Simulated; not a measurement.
# Pt (Fm-3m) as a conductor: channels at the Fermi level

Wanted: the ballistic conductance of Pt (Fm-3m) along low-index directions, as a figure of merit for narrow wires.

Program: the unnamed code. Level of theory: unnamed-code plane-wave DFT, PBE, JTH PAW files; ballistic transport by layer matching (Landauer), zero bias. Results are calculated unless marked as measured.

## (1) The starting structure

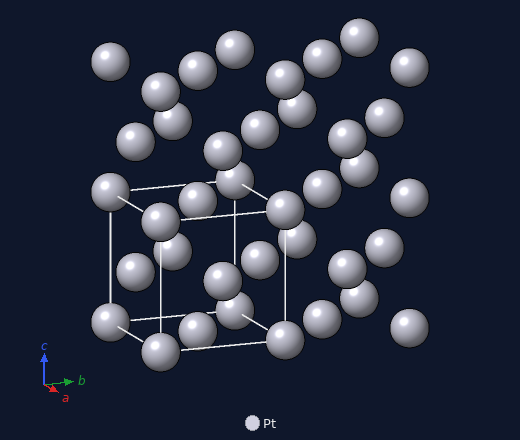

Start, viewed slightly off an axis; platinum light grey. 1×2×2 cells are drawn. This picture shows the conventional cell, with its axes. Some periodic images of atoms are drawn too.

## (2) The bulk crystal

A single point of the primitive cell comes first: the pressure and the density of states show where the cell and the Fermi level stand, and the states by energy give velocity sums over the whole Fermi surface.

The input, input.yaml:

```yaml
crystal:
  lattice:
    - [0.0, 1.9609, 1.9609]
    - [1.9609, 0.0, 1.9609]
    - [1.9609, 1.9609, 0.0]
  atoms:
    - { symbol: Pt, position: [0.0, 0.0, 0.0] }
hamiltonian:
  xc: pbe
  pseudopotentials: { kind: paw, source: jth }
scf:
  occupations: { method: fermi_dirac, width: 0.1 }
kpoints:
  mp_grid: { grid: [18, 18, 18] }
output:
  states_by_energy: { minimum_broadening: 0.025 }
  dos: { projected: false, e_range: [-8, 6], de: 0.05 }
  forces: true
  stress: true
  write_potential: true
  write_density: true
  volumetric_format: npy
  elf: true
```

Command:

```bash
dft run input.yaml --threads 2 --pin off --max-ram 4096MiB --backend cpu --events-out ev --progress --plain --runs-dir out
```

Numbers of over 12 decimals in the logs are rounded to 6 here.

What it wrote:

```text
Warning: <dir> the checks of this Pt dataset prove no rule for summing its radial tables, as where they were carried onto another mesh than they were made on, and Gregory's rule is taken, under which a leading mesh point left out moves its sums only by what lay on the interval it spanned. That does not make them correct, and they differ from Quantum ESPRESSO's on this file; a re-export a fraction of a mesh step off can move them. hamiltonian.pseudopotentials.radial_quadrature: simpson_from_first_knot sums it by `pw.x`'s rule; on a PAW file no value gives `pw.x`'s numbers. What more to know: hamiltonian.pseudopotentials.radial_quadrature, in the input reference
Engine: dft, x86_64-unknown-linux-gnu
Pseudopotentials: kind: paw
Pseudopotential: Pt, paw, valence charge 10, recommended cutoff 750 eV (normal), Pt.paw
Functional definition: PBE
  parameter kappa = 0.804
  parameter beta = 0.066725
  exchange = pbe_x(kappa = kappa, mu = beta*pi^2/3)
  correlation = pbe_c(beta = beta)
Crystal: 1 atoms, lattice volume = 15.080 Å³
Basis set: ecut = 750 eV, 725 PW (Γ), exchange–correlation on 50×50×50 points (8 copies of the dense FFT grid, shifted against one another)
Bands: 9, of which v1, the nominal top of the filled ones, is band 5 counted from 1 (4 counted from 0)
Symmetry: 48 space group operations
Space group: Fm-3m (ITA 225), of the structure as read, at distance tolerance 2.5e-5 Å
k-points: 195 of 5832
Non-local potential: Pt, projectors of the file, l = 0: 2, l = 1: 2, l = 2: 2
PAW form: soft (Blöchl's): semilocal exchange-correlation on the pseudo side does not see the compensation charge
PAW one-centre angular grid: Pt, 590 points (default); XC on 64 Gauss nodes
Initial density: superposition of atomic densities (chi_scale 0.1, normalization cell)
Initial wavefunctions: pseudopotential atomic-orbital guess
Functional: x = pbe(κ = 0.804, μ = 0.219515), c = pbe(β = 0.066725)
SCF iter   1: F=—  HF=-10167.681120 eV  |F-HF|=—  |Δ(HF+E_count)|=         —  Δρ=7.47e-2  dr2=7.98e-1  ethr=3.10e-3  ⟨swp⟩=9.0  Hψ=20555  notcnv=0
preconditioner: auto → none  [metal: Δε(μ)=0.004 eV  Ē_g=13.998 eV  σ=0.100 eV  W_gap=0.01  n_scr=0 (ndim 8)  ℏωp=30.2 eV  f_vac=0.000  D(μ)=1.74/eV (n_scr^D=26)]
SCF iter   2: F=—  HF=-10167.394926 eV  |F-HF|=—  |Δ(HF+E_count)|=   2.86e-1  Δρ=1.35e-2  dr2=1.14e-2  ethr=3.10e-3  ⟨swp⟩=2.8  Hψ=4878  notcnv=0
SCF iter   3: F=—  HF=-10167.382215 eV  |F-HF|=—  |Δ(HF+E_count)|=   1.27e-2  Δρ=5.88e-3  dr2=3.11e-3  ethr=1.14e-4  ⟨swp⟩=2.3  Hψ=2826  notcnv=0
SCF iter   4: F=—  HF=-10167.380277 eV  |F-HF|=—  |Δ(HF+E_count)|=   1.94e-3  Δρ=8.09e-4  dr2=2.52e-5  ethr=3.11e-5  ⟨swp⟩=2.1  Hψ=2706  notcnv=0
SCF iter   5: F=—  HF=-10167.380316 eV  |F-HF|=—  |Δ(HF+E_count)|=   3.91e-5  Δρ=2.30e-4  dr2=1.78e-6  ethr=2.52e-7  ⟨swp⟩=2.0  Hψ=2729  notcnv=0
SCF iter   6: F=—  HF=-10167.380313 eV  |F-HF|=—  |Δ(HF+E_count)|=   2.97e-6  Δρ=3.86e-5  dr2=4.37e-8  ethr=1.00e-9  ⟨swp⟩=11.3  Hψ=17913  notcnv=0
SCF iter   7: F=-10167.380313 eV  HF=-10167.380313 eV  |F-HF|=1.94e-9  |Δ(HF+E_count)|=   7.78e-8  Δρ=4.21e-6  dr2=6.46e-10  ethr=4.37e-10  ⟨swp⟩=9.9  Hψ=11709  notcnv=0
SCF 1 converged in 7 iterations: F = -10167.380313 eV  dr2 = 6.46e-10
  greatest PAW one-centre occupation: 0.807 electrons in one spin orbital (limit 2), on the Pt atom at site 0 (counted from 0), in its partial waves of l = 2
NSCF: frozen V_eff on 8 k-points
SCF converged after 7 iterations
Free energy (F): -10167.380313 eV
Harris-Foulkes:  -10167.380313 eV  (|F-HF|=1.94e-9)
Internal energy: -10167.323379 eV  (E = F + TS)
E sigma→0 (E₀):  -10167.351846 eV
Entropy (-TS):   -0.056935 eV (-56.935 meV/atom)
Fermi energy:    17.837746 eV
--- Per-component energies (eV) ---
  E_band       = 142.032332
  E_kinetic    = 224.058256
  E_local      = -158.890630  (includes V_loc(G=0)·N_el)
  E_nonlocal   = 192.970294
  E_hartree    = 55.255945
  E_xc         = -79.408299
  E_vxc        = -92.267507  (∫ρ·V_xc dr)
  E_paw        = -9559.598716  (= ΣΔE_a)
  E_vpaw       = -134.350011  (= ΣTr[D̂ρ^β])
  E_aug_tail   = 0.000063  (compensation charges beyond the density's cutoff)
  E_ewald      = -841.710292
  E_smearing   = -0.056935  (= −TS)
  E_closure    = -0.000000  (closes the sum)
  Σ components = -10167.380313   (vs F -10167.380313, Δ=0.00e0)
--- Forces (eV/Å), atoms counted from 1 ---
  atom   1  Pt    -0.00000000     0.00000000     0.00000000
  max |Σ_I F_I| component: 8.73e-33 eV/Å
--- Stress (GPa, compression-positive) ---
       11.137238      -0.000000      -0.000000
       -0.000000      11.137238       0.000000
        0.000000      -0.000000      11.137238
  P = ⅓ Tr σ = 11.1372 GPa (111.372 kbar)
--- Band table (eV; the first three rows and the last of 195) ---
  k-point 0: bands = ["7.6153", "14.0430", "14.0430", "14.0430", "16.1955", "16.1955", "33.2677", "38.1968", "38.1968"]
  k-point 1: bands = ["7.7394", "13.9877", "14.0932", "14.0932", "16.1677", "16.1677", "33.4556", "37.4267", "38.3760"]
  k-point 2: bands = ["8.1007", "13.8453", "14.2246", "14.2246", "16.1087", "16.1087", "33.9597", "35.8900", "38.8919"]
  k-point 194: bands = ["12.0996", "12.8528", "13.7492", "15.9204", "18.3212", "25.0565", "25.4296", "26.8279", "29.8792"]
```

Elapsed: 73 s, on 2 threads of Intel Xeon 6975P-C (Granite Rapids), shared host; peak memory 0.91 GiB; 2.2 min of CPU time.

This step gave:

```
free energy             : -10167.3803 eV
energy at zero smearing : -10167.3518 eV
Fermi energy            : 17.84 eV
pressure                : 11.14 GPa
```

The density of states has structure finer than the step of the table below, so its rows give means over 0.5 eV, whole bins alone (the curve runs from -8 to 6 eV). Peaks (eV: height): -6.30: 1.47, -3.40: 2.62, -2.80: 1.45, -1.90: 1.76, -0.05: 2.19.

Cut short of the highest computed levels, where the bands run out. Density of states against energy, zero at the Fermi level; means over each step:

```csv
energy (eV),density of states (states/eV a cell)
-7.5,0.282
-7.0,0.703
-6.5,1.25
-6.0,1.36
-5.5,1.06
-5.0,1.23
-4.5,1.37
-4.0,1.65
-3.5,2.18
-3.0,1.28
-2.5,1.16
-2.0,1.50
-1.5,1.18
-1.0,1.10
-0.5,1.33
0.0,1.76
0.5,0.522
1.0,0.277
1.5,0.278
2.0,0.277
2.5,0.278
3.0,0.266
3.5,0.258
4.0,0.244
4.5,0.230
5.0,0.218
5.5,0.215
```

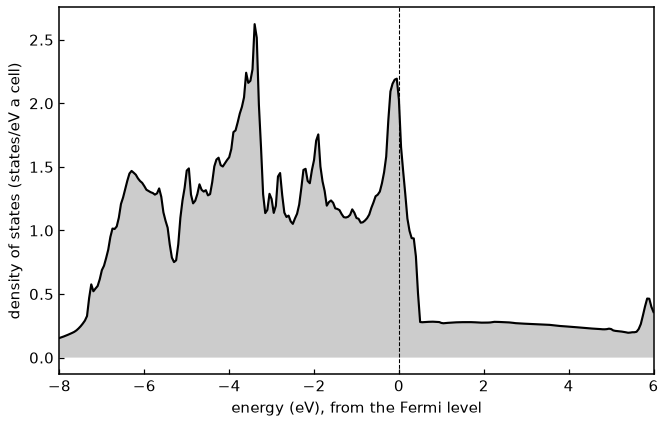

Density of states, plotted against energy.

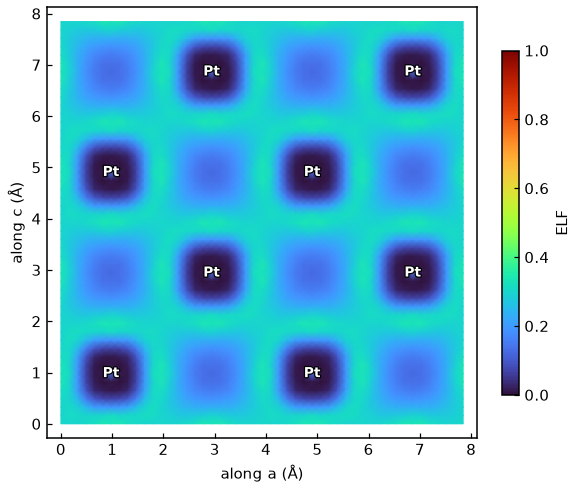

ELF in the ac plane of the conventional cell at fractional y = 0.000, with atoms of Pt within 0.2 Å of it. It is the smooth field of the valence electrons, not physical close to the nuclei. The map starts off the cell's origin, so that atoms lie inside it.

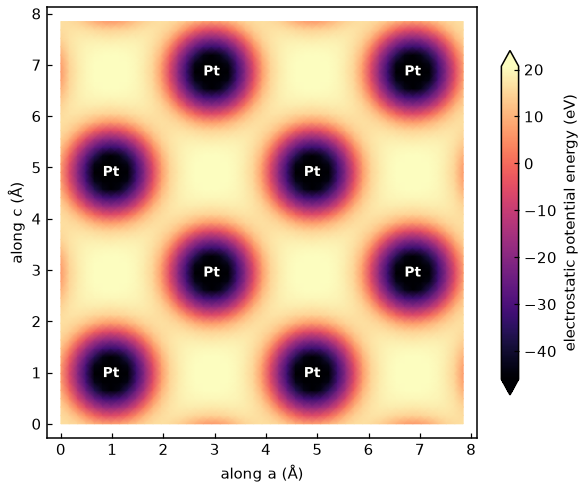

Electrostatic potential energy in the ac plane of the conventional cell at fractional y = 0.000, with atoms of Pt within 0.2 Å of it. With pseudopotentials it is smooth inside the atoms' cores, unlike the true potential. The map starts off the cell's origin, so that atoms lie inside it.

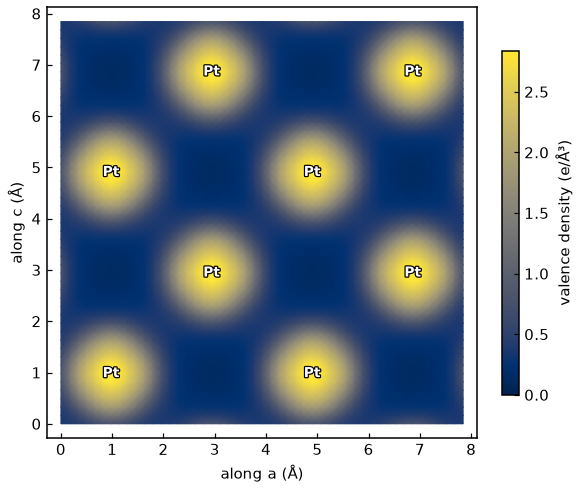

Valence density in the ac plane of the conventional cell at fractional y = 0.000, with atoms of Pt within 0.2 Å of it. It is the smooth field of the valence electrons, not physical close to the nuclei. The map starts off the cell's origin, so that atoms lie inside it.

The pressure of 11 GPa shows that this functional would expand the cell, by an amount that the stiffness sets; the lattice is kept as given.

## (3) Current along the normal of (100)

System of this step: Pt. The structure is cubic, space group Fm-3m (No. 225). Conventional cell: a = 3.922 Å, b = 3.922 Å, c = 3.922 Å, α = 90.00°, β = 90.00°, γ = 90.00°. Pt has 12 Pt at 2.77 Å nearest. built on the (1 0 0) plane.

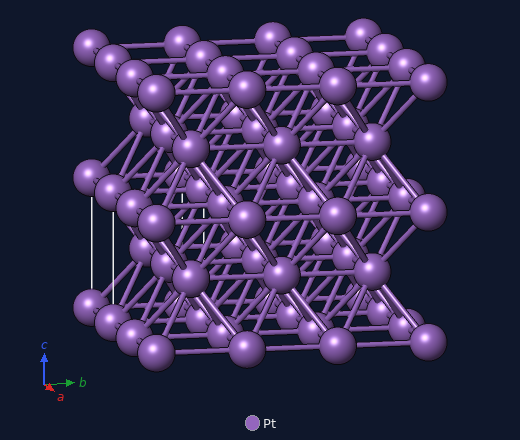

The cell of this step (platinum purple). 3×3×2 cells are drawn. Some periodic images of atoms are drawn too.

input.yaml, the sections that differ from step 2:

```yaml
crystal:
  lattice:
    - [2.7731313745, 0.0, 0.0]
    - [0.0, 2.7731313745, 0.0]
    - [0.0, 0.0, 3.9218]
  atoms:
    - { symbol: Pt, position: [0.0, 0.0, 0.0] }
    - { symbol: Pt, position: [0.5, 0.5, 0.5] }
kpoints:
  mp_grid: { grid: [14, 14, 10] }
output:
  transmission:
    leads: [[0, 0]]
    kmesh: [30, 30]
    e_range: [-0.27, 0.27]
    de: 0.036
# hamiltonian, scf: as in step 2
```

What it wrote:

```text
[...]
Crystal: 2 atoms, lattice volume = 30.160 Å³
Basis set: ecut = 750 eV, 1417 PW (Γ)
Bands: 14, of which v1, the nominal top of the filled ones, is band 10 counted from 1 (9 counted from 0)
Symmetry: 32 space group operations
[...]
k-points: 216 of 1960
[...]
SCF iter   1: F=—  HF=-20335.368074 eV  |F-HF|=—  |Δ(HF+E_count)|=         —  Δρ=7.56e-2  dr2=1.63e0  ethr=3.10e-3  ⟨swp⟩=8.2  Hψ=26299  notcnv=0
[...]
SCF iter   7: F=-20334.767612 eV  HF=-20334.767612 eV  |F-HF|=4.11e-10  |Δ(HF+E_count)|=   5.41e-8  Δρ=1.73e-6  dr2=2.58e-10  ethr=5.00e-10  ⟨swp⟩=5.3  Hψ=13905  notcnv=0
SCF 1 converged in 7 iterations: F = -20334.767612 eV  dr2 = 2.58e-10
[...]
transmission: 98 of 952 steps passed
transmission: 196 of 952 steps passed
[...]
transmission: 952 of 952 steps passed
SCF converged after 7 iterations
Free energy (F): -20334.767612 eV
[...]
Internal energy: -20334.660290 eV  (E = F + TS)
E sigma→0 (E₀):  -20334.713951 eV
Entropy (-TS):   -0.107322 eV (-53.661 meV/atom)
Fermi energy:    17.834773 eV
[...]
--- Band table (eV; the first three rows and the last of 216) ---
  k-point 0: bands = [... 6 lower, 16.1959, 16.1976, 17.8303, 18.3191, 18.3191, 19.6461, 26.7068, 29.4503]
  k-point 1: bands = [... 6 lower, 16.0990, 16.2318, 17.7853, 18.1424, 18.1424, 18.9614, 27.5979, 29.7680]
  k-point 2: bands = [... 6 lower, 15.8225, 16.3368, 17.5421, 17.6566, 17.6730, 17.6730, 29.6523, 30.6539]
  k-point 215: bands = [... 6 lower, 15.8390, 15.8390, 18.3214, 18.3214, 25.0266, 25.0266, 26.1537, 26.1537]
--- Transmission ---
  basis      : 121 plane waves across, 7 finite elements along
  points     : 136, standing for a mesh of 30 x 30
  filling    : by the input's occupations and mesh, since the crystals that have channels conduct as metals do. If one of these is a semiconductor, that mesh has misplaced its level
  energies   : 16 from -0.270000 to 0.270000 eV about the Fermi level, 0.036000 eV apart; the leads are filled to 0.000000 eV, and channels, transmission and decay are at 0.018000 eV
  crystal 0  : Pt2, at the sites [0, 0], period 3.9218 Å: whole cells are its period
    offset         : up to 0.0000 Å between an atom of the period and one for which it stands
    filled         : 10.1 meV over the level at which it is neutral
    channels       : 1.992222e0 a spin
    conductance    : 2.0836e15 S/m² at 300 K; may be off by some 0.0 % by where its bands' edges are placed, 3.1 % from the k-mesh, 1.6 % from the distance to neutral
    slowest decay  : 0.0204 /Å at (0.4000, 0.1333)
```

The job ended after 2.2 min (2 threads; peak memory 0.48 GiB).

Numbers from this step:

```
free energy                                : -20334.7676 eV
energy at zero smearing                    : -20334.7140 eV
Fermi energy                               : 17.83 eV
cell area                                  : 7.690 Å²
ballistic conductance of the lead          : 2.08e15 S/m²
estimated errors of the lead's conductance : 0, 3.1, 1.6 % (band edges, k-mesh, distance from neutral)
lead conductance per cell                  : 2.068 G₀
```

Per spin. The open channels, zone mean, lead by energy, zero at the Fermi level:

```csv
energy (eV),"open channels, zone mean, lead"
-0.270,2.39
-0.234,2.38
-0.198,2.43
-0.162,2.52
-0.126,2.45
-0.090,2.37
-0.054,2.20
-0.018,2.14
0.018,1.99
0.054,1.88
0.090,1.70
0.126,1.54
0.162,1.48
0.198,1.39
0.234,1.30
0.270,1.26
```

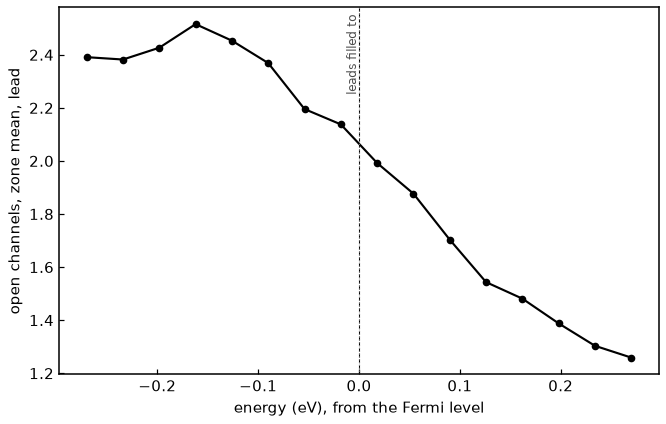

Open channels, zone mean, lead, plotted against energy.

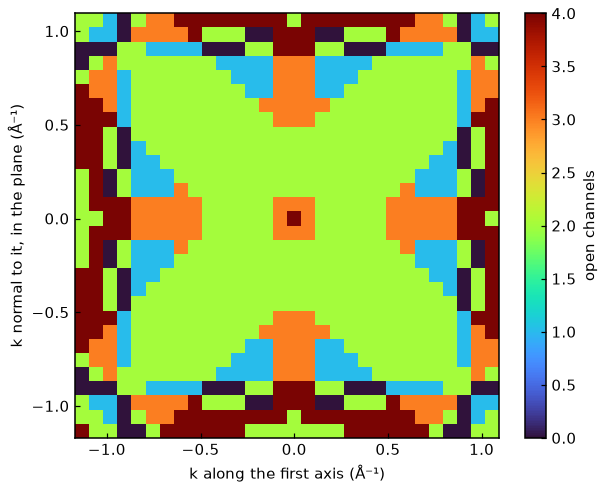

Open channels over k1 and k2. At -0.0180 eV from the Fermi level (the log's summary may quote the solved energy on the other side of it).

K parallel (0, 0); listed up to 1.5 Å⁻¹. Im kz of the slowest decaying states against energy, zero at the Fermi level:

```csv
energy (eV),decay 1 (Å⁻¹),decay 2 (Å⁻¹),decay 3 (Å⁻¹)
-0.270,0.546,0.765,-
-0.234,0.552,0.767,-
-0.198,0.558,0.769,-
-0.162,0.564,0.771,-
-0.126,0.570,0.773,-
-0.090,0.576,0.775,-
-0.054,0.582,0.776,-
-0.018,0.588,0.778,-
0.018,0.112,0.594,0.780
0.054,0.180,0.599,0.782
0.090,0.228,0.605,0.784
0.126,0.267,0.610,0.785
0.162,0.300,0.615,0.787
0.198,0.330,0.621,0.789
0.234,0.356,0.626,0.791
0.270,0.381,0.631,0.792
```

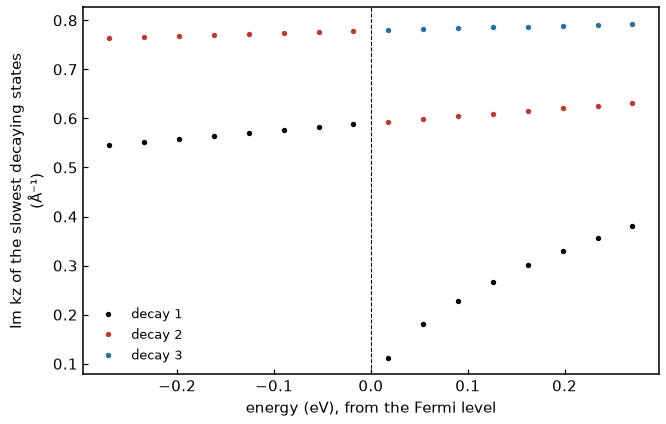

Im kz of the slowest decaying states, plotted against energy.

The program's largest error estimate for it is 3.1 %, from the k-mesh.

By hand: G/A = G0 N/A = 7.748×10⁻⁵ S × 2.068 / 7.690×10⁻²⁰ m² = 2.08×10¹⁵ S/m², with N the thermal mean of the channels per spin.

[end of part 1 of 2]

[Logs are printed without paths, hosts, clocks, repeated set-up lines and the standing remarks that a program may print on its own settings, such as how far it seeks lower states.]

[Hosts, paths, dates, database ids (printed as entryN), source tags and the programs' standing remarks are cut or masked in the printed files.]
